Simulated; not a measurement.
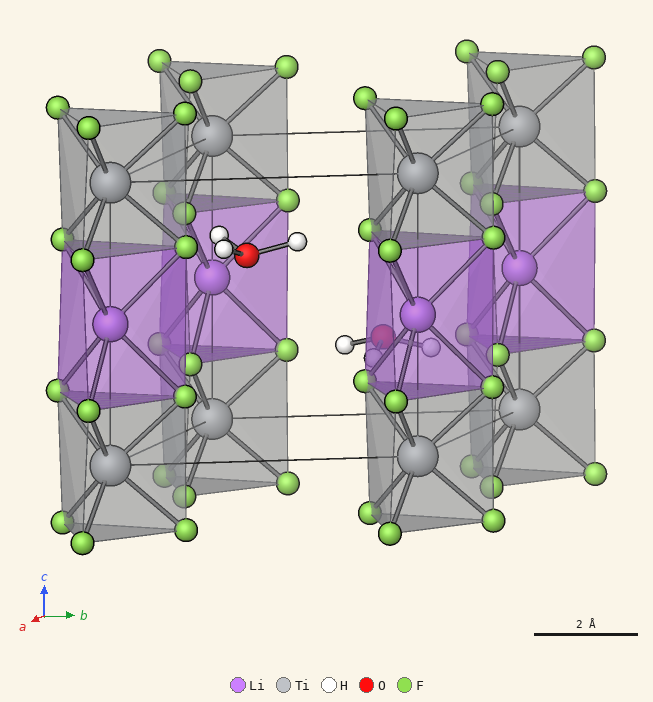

**Figure 1.** The structure as given in the input (polyhedral view of the cell of the calculation, seen slightly off an axis; polyhedra are completed across the faces of the cell).

## Field-gradient calculation, with input and output: LiTiH$_{6}$O$_{2}$F$_{6}$ (part 1 of 2)

The run: field-gradient calculation of LiTiH$_{6}$O$_{2}$F$_{6}$ (16 atoms in the cell). Method and program: DFT, r2SCAN, plane-wave PAW, default files, scalar-relativistic, frozen cores, spin-polarised.

The structure derives from a Materials Project entry. It belongs to a series of runs on one base structure; here: functional r2SCAN. Figures and captions count atoms from 1; the log counts them from 0 in places.

The input
```yaml
crystal:
  lattice:
    - [6.135910461, 0.0, 0.0]
    - [-3.0679552305, 5.3138543346, 0.0]
    - [0.0, 0.0, 5.615189]
  atoms:
    - { symbol: Li, position: [0.0, 0.0, 0.5] }
    - { symbol: Ti, position: [0.0, 0.0, 0.0], spin: 1.0 }
    - { symbol: H, position: [0.185931, 0.493148, 0.276063] }
    - { symbol: H, position: [0.506852, 0.692783, 0.276063] }
    - { symbol: H, position: [0.493148, 0.185931, 0.723937] }
    - { symbol: H, position: [0.307217, 0.814069, 0.276063] }
    - { symbol: H, position: [0.692783, 0.506852, 0.723937] }
    - { symbol: H, position: [0.814069, 0.307217, 0.723937] }
    - { symbol: O, position: [0.3333333333, 0.6666666667, 0.322985] }
    - { symbol: O, position: [0.6666666667, 0.3333333333, 0.677015] }
    - { symbol: F, position: [0.250102, 0.01186, 0.234136] }
    - { symbol: F, position: [0.98814, 0.238242, 0.234136] }
    - { symbol: F, position: [0.01186, 0.250102, 0.765864] }
    - { symbol: F, position: [0.761758, 0.749898, 0.234136] }
    - { symbol: F, position: [0.238242, 0.98814, 0.765864] }
    - { symbol: F, position: [0.749898, 0.761758, 0.765864] }
magnetization:
  spin_polarized: true
kpoints:
  mp_grid: { grid: [5, 5, 4] }
scf:
  occupations: { method: fermi_dirac, width: 0.02 }
hamiltonian:
  xc: r2scan
  pseudopotentials: { kind: paw, frozen_core: stored }
output:
  forces: true
  stress: true
  populations: true
  efg:
    quadrupole_moments_barn: { Li: -0.0401, Ti: 0.247, H: 0.00285783, O: -0.02558 }
```

Machine: 1 thread of AMD EPYC (Zen 5), 64 GiB of memory available, shared host.

Run as:
```bash
dft run input.yaml --threads 1 --pin off --max-ram 3072MiB --backend cpu --events-out ev --progress --plain --runs-dir out
```

What the program printed
```
Engine: dft, x86_64-unknown-linux-gnu
Pseudopotentials: kind: paw
Pseudopotential: Li, paw, valence charge 3, recommended cutoff 500 eV (meta_gga), Li.paw
Pseudopotential: Ti, paw, valence charge 12, recommended cutoff 500 eV (meta_gga), Ti.paw
Pseudopotential: H, paw, valence charge 1, recommended cutoff 500 eV (meta_gga), H.paw
Pseudopotential: O, paw, valence charge 6, recommended cutoff 500 eV (meta_gga), O.paw
Pseudopotential: F, paw, valence charge 7, recommended cutoff 500 eV (meta_gga), F.paw
Functional definition: r2SCAN
  parameter k0 = 0.174
  parameter k1 = 0.065
  parameter a1 = 4.9479
  exchange = r2scan_x(k0 = k0, k1 = k1, a1 = a1)
  correlation = r2scan_c
Crystal: 16 atoms, lattice volume = 183.085 Å³
Basis set: ecut = 500 eV, 4653 PW (Γ), exchange–correlation on 180×180×180 points (64 copies of the dense FFT grid, shifted against one another)
Bands: 54, of which v1, the nominal top of the filled ones, is band 38 counted from 1 (37 counted from 0)
Symmetry: 6 space group operations
Space group: P321 (ITA 150), of the structure as read, at distance tolerance 5.7e-5 Å
Magnetic group: BNS 150.25 (UNI 1255), of the structure as read, at distance tolerance 5.7e-5 Å
k-points: 17 of 100 (time reversal used)
Non-local potential: Li, projectors of the file, l = 0: 3, l = 1: 2, l = 2: 1
Non-local potential: Ti, projectors of the file, l = 0: 3, l = 1: 2, l = 2: 3, l = 3: 1
Non-local potential: H, projectors of the file, l = 0: 2, l = 1: 1
Non-local potential: O, projectors of the file, l = 0: 2, l = 1: 2, l = 2: 1
Non-local potential: F, projectors of the file, l = 0: 2, l = 1: 2, l = 2: 1
PAW form: soft (Blöchl's): semilocal exchange-correlation on the pseudo side does not see the compensation charge
PAW frozen core: Ti, as the file was generated: the input asks for it (`frozen_core: stored`)
PAW frozen core: O, as the file was generated: the input asks for it (`frozen_core: stored`)
PAW frozen core: F, as the file was generated: the input asks for it (`frozen_core: stored`)
PAW one-centre angular grid: Li, 302 points (default); XC on 327 of its mesh's 2665 points in the sphere
PAW one-centre angular grid: Ti, 590 points (default); XC on 160 Gauss nodes
PAW one-centre angular grid: H, 302 points (default); XC on 160 Gauss nodes
PAW one-centre angular grid: O, 302 points (default); XC on 160 Gauss nodes
PAW one-centre angular grid: F, 302 points (default); XC on 160 Gauss nodes
Starting moments: Σ|m| = 1 μB on 1 of 16 sites
Initial wavefunctions: pseudopotential atomic-orbital guess
Functional: x = r2scan, c = r2scan; τ floored in thin density (d = 2e-4 eV/Å³)
SCF iter   1: F=—  HF=-8816.640203 eV  |F-HF|=—  |Δ(HF+E_count)|=         —  Δρ=6.35e-2 (↑6.35e-2 ↓5.19e-2)  dr2=2.91e1  dr2_τ=3.59e-1  dr2_m=2.57e-1  M=1.000 μB ∫|m|=1.202 μB  β_m=1.00  ethr=3.10e-3  ⟨swp⟩=6.2  Hψ=7604  notcnv=0  defer=28
Mixer restart at iter 1: flushing history
preconditioner: auto → Resta (q_TF=auto, 2.351 Å⁻¹)  ε∞=3.2  [insulator: Δε(μ)=0.048 eV  Ē_g=13.082 eV  σ=0.020 eV  W_gap=0.53  n_scr=40 (ndim 8)  ℏωp=19.2 eV  f_vac=0.190  D(μ)=5.31/eV (n_scr^D=28)  ε∞_Penn≈3.2]
spin=Collinear: Resta preconditioning applied to the charge; magnetization (m = ρ↑ − ρ↓) channel mixes plain (no charge-response kernel on spin).
SCF iter   2: F=—  HF=-8812.279654 eV  |F-HF|=—  |Δ(HF+E_count)|=    4.36e0  Δρ=2.75e-2 (↑2.70e-2 ↓2.75e-2)  dr2=6.86e0  dr2_τ=7.63e-2  dr2_m=2.18e-2  M=1.000 μB ∫|m|=1.121 μB  β_m=1.00  ethr=3.10e-3  ⟨swp⟩=3.5  Hψ=3854  notcnv=0  defer=334  κ⁻¹=1.0e0(r=1)
SCF iter   3: F=—  HF=-8811.299872 eV  |F-HF|=—  |Δ(HF+E_count)|=   9.80e-1  Δρ=1.39e-2 (↑1.29e-2 ↓1.39e-2)  dr2=1.35e0  dr2_τ=1.27e-2  dr2_m=3.40e-3  M=1.000 μB ∫|m|=1.083 μB  β_m=1.00  ethr=3.10e-3  ⟨swp⟩=3.0  Hψ=3788  notcnv=0  defer=323  κ⁻¹=5.2e-2(r=2)
SCF iter   4: F=—  HF=-8811.341489 eV  |F-HF|=—  |Δ(HF+E_count)|=   4.16e-2  Δρ=7.58e-3 (↑7.58e-3 ↓7.54e-3)  dr2=3.62e-1  dr2_τ=4.14e-3  dr2_m=3.15e-4  M=1.000 μB ∫|m|=1.090 μB  β_m=1.00  ethr=1.80e-3  ⟨swp⟩=2.5  Hψ=2873  notcnv=0  defer=323  κ⁻¹=9.5e-3(r=3)
SCF iter   5: F=—  HF=-8811.401188 eV  |F-HF|=—  |Δ(HF+E_count)|=   5.97e-2  Δρ=3.46e-3 (↑3.46e-3 ↓3.00e-3)  dr2=6.44e-2  dr2_τ=1.13e-3  dr2_m=5.86e-4  M=1.000 μB ∫|m|=1.086 μB  β_m=1.00  ethr=4.82e-4  ⟨swp⟩=2.2  Hψ=3410  notcnv=0  defer=324  κ⁻¹=1.1e-3(r=4)
SCF iter   6: F=—  HF=-8811.416717 eV  |F-HF|=—  |Δ(HF+E_count)|=         —  Δρ=1.53e-3 (↑1.42e-3 ↓1.53e-3)  dr2=2.20e-2  dr2_τ=2.88e-4  dr2_m=3.20e-5  M=1.000 μB ∫|m|=1.076 μB  β_m=1.00  ethr=8.59e-5  ⟨swp⟩=2.3  Hψ=2762  notcnv=0  defer=318
Mixer restart at iter 6: flushing history
SCF iter   7: F=—  HF=-8811.420054 eV  |F-HF|=—  |Δ(HF+E_count)|=   3.34e-3  Δρ=1.09e-3 (↑1.09e-3 ↓1.08e-3)  dr2=1.35e-2  dr2_τ=1.18e-4  dr2_m=2.33e-6  M=1.000 μB ∫|m|=1.075 μB  β_m=1.00  ethr=2.93e-5  ⟨swp⟩=2.0  Hψ=2028  notcnv=0  defer=318  κ⁻¹=1.0e0(r=1)
SCF iter   8: F=—  HF=-8811.426842 eV  |F-HF|=—  |Δ(HF+E_count)|=   6.79e-3  Δρ=3.51e-4 (↑3.51e-4 ↓3.30e-4)  dr2=1.60e-3  dr2_τ=1.96e-5  dr2_m=3.63e-6  M=1.000 μB ∫|m|=1.075 μB  β_m=1.00  ethr=1.79e-5  ⟨swp⟩=3.0  Hψ=3316  notcnv=0  defer=318  κ⁻¹=2.6e-2(r=2)
SCF iter   9: F=—  HF=-8811.428237 eV  |F-HF|=—  |Δ(HF+E_count)|=   1.40e-3  Δρ=2.00e-4 (↑1.94e-4 ↓2.00e-4)  dr2=4.10e-4  dr2_τ=4.45e-6  dr2_m=2.78e-7  M=1.000 μB ∫|m|=1.075 μB  β_m=1.00  ethr=2.13e-6  ⟨swp⟩=2.9  Hψ=3381  notcnv=0  defer=318  κ⁻¹=8.2e-3(r=3)
SCF iter  10: F=—  HF=-8811.428694 eV  |F-HF|=—  |Δ(HF+E_count)|=   4.57e-4  Δρ=8.64e-5 (↑8.64e-5 ↓7.90e-5)  dr2=5.75e-5  dr2_τ=7.44e-7  dr2_m=2.61e-7  M=1.000 μB ∫|m|=1.076 μB  β_m=1.00  ethr=5.46e-7  ⟨swp⟩=2.3  Hψ=2912  notcnv=0  defer=318  κ⁻¹=2.7e-3(r=4)
SCF iter  11: F=—  HF=-8811.428747 eV  |F-HF|=—  |Δ(HF+E_count)|=   5.30e-5  Δρ=4.67e-5 (↑4.53e-5 ↓4.67e-5)  dr2=1.02e-5  dr2_τ=2.44e-7  dr2_m=1.47e-8  M=1.000 μB ∫|m|=1.076 μB  β_m=1.00  ethr=7.66e-8  ⟨swp⟩=2.4  Hψ=3014  notcnv=0  defer=318  κ⁻¹=6.2e-4(r=5)
SCF iter  12: F=—  HF=-8811.428756 eV  |F-HF|=—  |Δ(HF+E_count)|=   9.30e-6  Δρ=2.24e-5 (↑2.24e-5 ↓2.21e-5)  dr2=2.92e-6  dr2_τ=6.95e-8  dr2_m=5.98e-9  M=1.000 μB ∫|m|=1.075 μB  β_m=1.00  ethr=1.36e-8  ⟨swp⟩=2.2  Hψ=3063  notcnv=0  defer=318  κ⁻¹=6.6e-5(r=6)
SCF iter  13: F=—  HF=-8811.428763 eV  |F-HF|=—  |Δ(HF+E_count)|=   6.27e-6  Δρ=7.67e-6 (↑7.33e-6 ↓7.67e-6)  dr2=5.63e-7  dr2_τ=6.18e-9  dr2_m=2.05e-9  M=1.000 μB ∫|m|=1.075 μB  β_m=1.00  ethr=3.90e-9  ⟨swp⟩=2.0  Hψ=3067  notcnv=0  defer=318  κ⁻¹=6.9e-6(r=7)
SCF iter  14: F=—  HF=-8811.428763 eV  |F-HF|=—  |Δ(HF+E_count)|=   6.73e-7  Δρ=4.15e-6 (↑4.08e-6 ↓4.15e-6)  dr2=1.50e-7  dr2_τ=1.71e-9  dr2_m=5.35e-10  M=1.000 μB ∫|m|=1.075 μB  β_m=1.00  ethr=7.51e-10  ⟨swp⟩=2.0  Hψ=2619  notcnv=0  defer=318  κ⁻¹=2.9e-6(r=8)
SCF iter  15: F=—  HF=-8811.428763 eV  |F-HF|=—  |Δ(HF+E_count)|=   1.34e-7  Δρ=2.57e-6 (↑2.52e-6 ↓2.57e-6)  dr2=3.00e-8  dr2_τ=7.86e-10  dr2_m=4.30e-10  M=1.000 μB ∫|m|=1.075 μB  β_m=1.00  ethr=2.00e-10  ⟨swp⟩=2.0  Hψ=3043  notcnv=0  defer=318  κ⁻¹=8.1e-7(r=8)
SCF iter  16: F=-8811.428763 eV  HF=-8811.428763 eV  |F-HF|=6.61e-9  |Δ(HF+E_count)|=   8.25e-8  Δρ=1.15e-6 (↑1.15e-6 ↓9.66e-7)  dr2=6.49e-9  dr2_τ=1.61e-10  dr2_m=5.56e-11  M=1.000 μB ∫|m|=1.075 μB  ethr=3.99e-11  ⟨swp⟩=12.2  Hψ=10774  notcnv=0
SCF 1 converged in 16 iterations: F = -8811.428763 eV  dr2 = 6.49e-9
  greatest PAW one-centre occupation: 1.003 electrons in one spin orbital (limit 2), on the Ti atom at site 1 (counted from 0), in its partial waves of l = 1
```

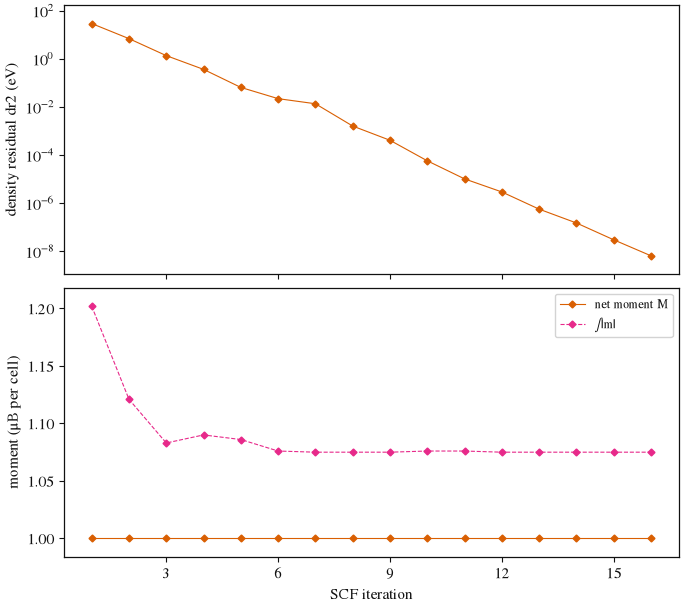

**Figure 2.** Convergence of the self-consistent field: density residual dr2 and magnetic moment against the SCF iteration. The residual falls at every step. The net moment stays at 1.0 μB per cell.

```
this state was not tested for a lower state beside it, because the mixer in use, unlike msr1, does not test its closes by its own steps (another_mixer; see scf.mixing.algorithm and scf.lower_state_search)
SCF converged after 16 iterations
Magnetization: 1.0000 μB (38.0000 up, 37.0000 down)
Absolute magnetization: 1.0739 μB (∫|ρ↑−ρ↓|, with the PAW one-centre terms)
Spin contamination: 0.0026 ħ² per cell (⟨S²⟩ above its minimum at these occupations)
Per-site moments (μB) at R_I (Å): [(6.73613674908017e-5, 0.8728355881059928), (0.7196196853711937, 0.8226361555598112), (4.460895794038027e-5, 0.42430584092323054), (4.4608957940330606e-5, 0.42430584092323015), (4.460895794038341e-5, 0.4243058409232303), (4.4608957940359744e-5, 0.42430584092323004), (4.460895794039318e-5, 0.42430584092323015), (4.46089579403803e-5, 0.42430584092323015), (-0.0004159984964387911, 0.42430584092323004), (-0.0004159984964387209, 0.42430584092323015), (0.002053603953769564, 0.5944087611893666), (0.0020536039537694282, 0.5944087611893668), (0.002053603953769417, 0.5944087611893668), (0.0020536039537695358, 0.5944087611893673), (0.0020536039537695063, 0.5944087611893664), (0.002053603953769507, 0.5944087611893671)]
Free energy (F): -8811.428763 eV
Harris-Foulkes:  -8811.428763 eV  (|F-HF|=6.61e-9)
Internal energy: -8811.428763 eV  (E = F + TS)
E sigma→0 (E₀):  -8811.428763 eV
Fermi energy:    2.942955 eV
--- Per-component energies (eV) ---
  E_band       = -993.804134
  E_kinetic    = 1974.184623
  E_local      = -7930.479875  (includes V_loc(G=0)·N_el)
  E_nonlocal   = 515.459077
  E_hartree    = 3094.541312
  E_xc         = -776.817504
  E_vxc        = -1132.971851  (∫ρ·V_xc dr)
  E_paw        = -2621.280688  (= ΣΔE_a)
  E_vpaw       = -691.275909  (= ΣTr[D̂ρ^β])
  E_aug_tail   = 0.005823  (compensation charges beyond the density's cutoff)
  E_vtau       = 82.193711  (kinetic-family band-sum trace: ∫τ·v_τ [+ j·A + Jᵃ·Aᵃ] dr)
  E_ewald      = -3067.041532
  E_smearing   = -0.000000  (= −TS)
  E_closure    = 0.000000  (closes the sum)
  Σ components = -8811.428763   (vs F -8811.428763, Δ=0.00e0)
```

The run behind this (16 atoms in its input) took 42 s of wall time on one thread of AMD EPYC 9R45 (Zen 5). The machine was shared, and the program was a development build.
